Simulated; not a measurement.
# Heat capacity of YSe from its phonons

YSe in the cubic space group Fm3̄m; a = 5.689 Å. The phonons behind the curve were computed with PBEsol by density-functional perturbation theory on 3 × 3 × 3 wavevectors (a plane-wave cutoff of 420 eV and 12 × 12 × 12 k-points), at the computed lattice constants.

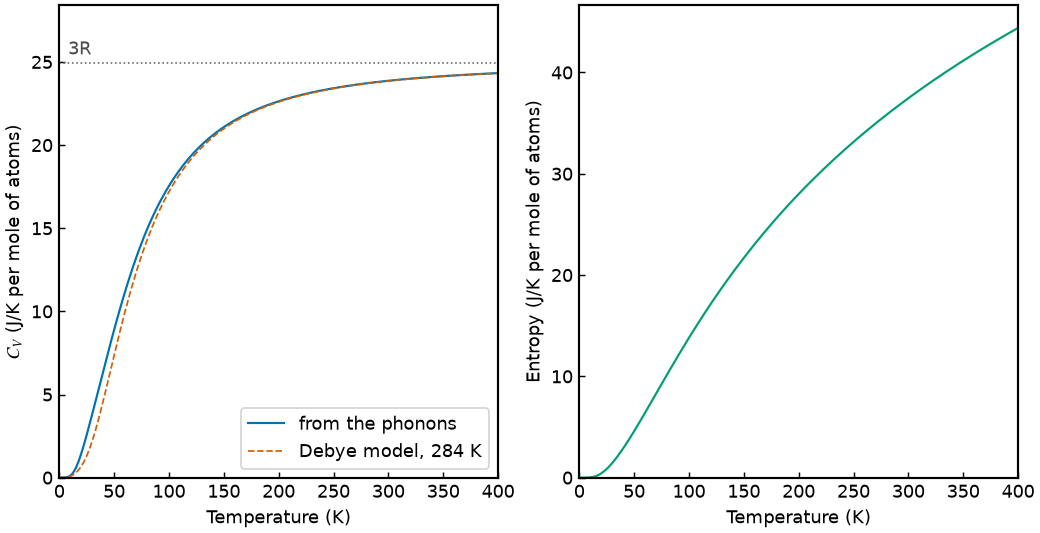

At 300 K the heat capacity is 23.9 J/K per mole of atoms, 96 % of the classical 3R = 24.9. Half of 3R is reached at 66 K and 90 % at 192 K. The highest phonon frequency is 214 cm⁻¹, which corresponds to 308 K: far below that temperature the stiffest modes are hardly excited. The dashed line is a Debye model with 284 K, taken from the second moment of the spectrum. It departs most near 38 K, where it is 1.8 J/K lower than the sum over the computed modes. The vibrational entropy at 300 K is 37.4 J/K per mole of atoms. All of this is harmonic, at constant volume.

Run time: 88 s on 2 threads of AMD EPYC 9R45 (Zen 5), shared host (DFPT phonons, PBEsol, YSe, 2 atoms, k-mesh 12×12×12, cutoff 420 eV, q-mesh 3×3×3).
